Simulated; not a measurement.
# Infrared lines of CdCl₂

CdCl₂ in the tetragonal space group P4̄m2, a = 3.986 Å and c = 5.658 Å. Zone-centre modes computed with PBEsol by linear response (a plane-wave cutoff of 420 eV and 6 × 6 × 6 k-points), at the computed lattice constants. Each line is drawn with a width of 10 cm⁻¹, chosen for the plot; the lines are those of transverse modes, and the longitudinal ones of polar modes lie higher.

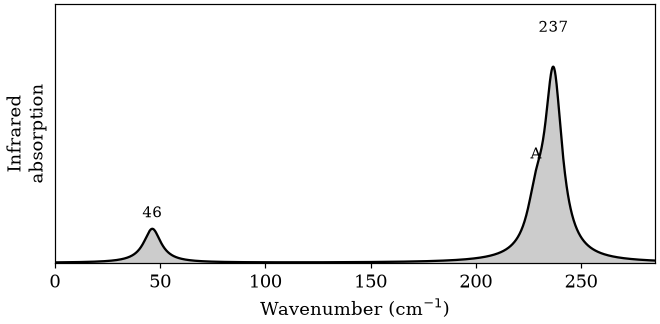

Of the 9 modes at the zone centre three are acoustic. The other 6 lie at four frequencies. The strongest infrared line is the one at 236.9 cm⁻¹.

| frequency (cm⁻¹) | modes | infrared (strongest = 100) |
| --- | --- | --- |
| 46.3 | 2 | 18 |
| 214.3 | 1 | 0 |
| 228.6 | 1 | 24 |
| 236.9 | 2 | 100 |

CdCl₂ normally takes another structure (R3̄m). Its layers are held together partly by dispersion forces, which PBEsol leaves out, so spacings and soft modes between them are uncertain.

The run (DFPT phonons, PBEsol, CdCl2, 3 atoms, k-mesh 6×6×6, cutoff 420 eV) took 2.7 min on 2 threads of Intel Xeon Platinum 8259CL at 2.50GHz (Skylake/Cascade Lake), shared host.
